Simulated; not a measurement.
## Single-point calculation of C$_{3}$H$_{9}$NSi

C$_{3}$H$_{9}$NSi, SMILES C[Si]N(C)C, computed with RKS r2SCAN/def2-TZVP.

Some settings of this run were made unusual or wrong on purpose. The geometry comes from this level: PBE0-D4/def2-TZVP. Figures and captions count atoms from 1; the log counts them from 0 in places.

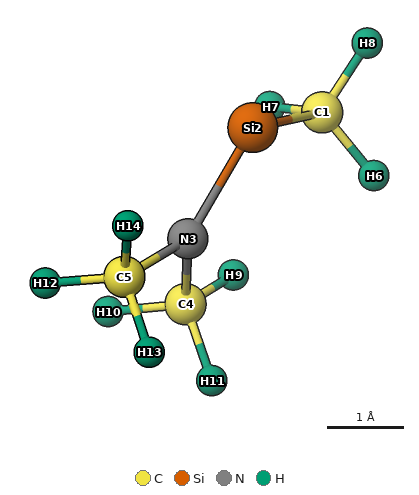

Fig. 1: The structure (ball-and-stick view, seen at a tilt; atoms are numbered from 1 in the order of the input). Bond lengths as drawn: C–H 1.09 to 1.10 Å, C–N 1.44 to 1.45 Å, C–Si 1.91 Å and N–Si 1.72 Å.

What the run reported:

- outcome: converged
- total energy: −12918.2698 eV
- SCF solution under orbital rotations: stable
- largest force (length of the vector): 403.614 eV/Å
- dipole moment: 14.77 D
- hardware: 4 threads of Arm Neoverse V2, 23 GiB of memory available, shared host
- wall time: 16 s (CPU time 57 s)
- peak memory: 1.2 GiB

The input was spoiled on purpose: grid. The program still converged; that alone doesn't make its numbers results for the intended system.

The input:
```yaml
crystal:
  periodic: [false, false, false]
  atoms:
    - {symbol: C, position_ang: [-1.926928, 0.083857, 1.290031]}
    - {symbol: Si, position_ang: [-0.859967, 1.344248, 0.334757]}
    - {symbol: N, position_ang: [0.370441, 0.332328, -0.310895]}
    - {symbol: C, position_ang: [0.561794, -1.093109, -0.176987]}
    - {symbol: C, position_ang: [1.404995, 0.939127, -1.123545]}
    - {symbol: H, position_ang: [-2.344849, -0.686650, 0.632231]}
    - {symbol: H, position_ang: [-1.362497, -0.422496, 2.081162]}
    - {symbol: H, position_ang: [-2.763722, 0.604311, 1.762257]}
    - {symbol: H, position_ang: [-0.219631, -1.539167, 0.434369]}
    - {symbol: H, position_ang: [1.531363, -1.314458, 0.286965]}
    - {symbol: H, position_ang: [0.552143, -1.581751, -1.159560]}
    - {symbol: H, position_ang: [2.397159, 0.779287, -0.683394]}
    - {symbol: H, position_ang: [1.415112, 0.511299, -2.133763]}
    - {symbol: H, position_ang: [1.231584, 2.013975, -1.204729]}
basis:
  gaussian: {orbitals: def2-TZVP, final_grid: {core_spheres: 1, valence_spheres: 1, degree: 1}}
hamiltonian: {xc: {name: r2SCAN}}
accuracy: high
output: {forces: true}
```

Launch command:
```bash
dft run in.yaml --threads 4 --pin off --events-out ev --progress --plain --max-ram 10444MiB
```

The program's output:
```
Functional definition: r2SCAN
  name "r2SCAN"
  cite "Furness, Kaplan, Ning, Perdew & Sun, J. Phys. Chem. Lett. 11, 8208 (2020) doi:10.1021/acs.jpclett.0c02405"
  cite "Furness, Kaplan, Ning, Perdew & Sun, J. Phys. Chem. Lett. 11, 9248 (2020) doi:10.1021/acs.jpclett.0c03077"
  parent r2scan
  parameter k0 = 0.174
  parameter k1 = 0.065
  parameter a1 = 4.9479
  exchange = r2scan_x(k0 = k0, k1 = k1, a1 = a1)
  correlation = r2scan_c
4106 factors; integrals over basis functions are off by at most 1.9e-8 eV
mean field evaluation 1: about -12605.4691 eV, gradient 8.8e1 eV
mean field evaluation 2: about -12553.3956 eV, gradient 1.6e2 eV
mean field evaluation 4: about -12623.0432 eV, gradient 1.1e1 eV
mean field evaluation 8: about -12565.9926 eV, gradient 3.4e2 eV
mean field evaluation 16: about -12864.5509 eV, gradient 5.0e1 eV
mean field evaluation 32: about -12917.3523 eV, gradient 1.0e1 eV
mean field -12918.26980421 eV, -474.7376589870 hartree, gradient 2.7e-8 eV, S^2 0.000000; 2 other end points of the search recorded, 0 dependent functions left out
the calculation of the forces begins
reference -12918.26980443 eV, -474.7376589951 hartree; 24, 24 occupied and 191, 191 virtual orbitals, 4106 factors
Total energy: -12918.26980443 eV, -474.7376589951 hartree
Atom 0 at    -1.926928     0.083857     1.290031 Å, force    16.833474   -43.402650    -3.395608 eV/Å
Atom 1 at    -0.859967     1.344248     0.334757 Å, force    15.368925     6.857678   -11.659179 eV/Å
Atom 2 at     0.370441     0.332328    -0.310895 Å, force   139.585477  -150.634933   -66.712877 eV/Å
Atom 3 at     0.561794    -1.093109    -0.176987 Å, force    62.438662   382.400044  -113.030936 eV/Å
Atom 4 at     1.404995     0.939127    -1.123545 Å, force  -113.594666   -93.854120    94.245614 eV/Å
Atom 5 at    -2.344849    -0.686650     0.632231 Å, force    -5.835226   -15.013749   -10.568708 eV/Å
Atom 6 at    -1.362497    -0.422496     2.081162 Å, force     9.821784   -10.733555    12.597515 eV/Å
Atom 7 at    -2.763722     0.604311     1.762257 Å, force   -19.930639     1.365770    13.339321 eV/Å
Atom 8 at    -0.219631    -1.539167     0.434369 Å, force     7.509002    -2.260518    -4.684616 eV/Å
Atom 9 at     1.531363    -1.314458     0.286965 Å, force   -19.370995   -16.181687   110.417474 eV/Å
Atom 10 at     0.552143    -1.581751    -1.159560 Å, force  -104.826707   -39.492307   -15.957846 eV/Å
Atom 11 at     2.397159     0.779287    -0.683394 Å, force     3.379822    -9.981024    -6.147008 eV/Å
Atom 12 at     1.415112     0.511299    -2.133763 Å, force     8.551835    -8.557861     1.491533 eV/Å
Atom 13 at     1.231584     2.013975    -1.204729 Å, force     0.069253    -0.511091     0.065321 eV/Å
Dipole moment:    -2.519589     0.840575     1.548840 e Å
```
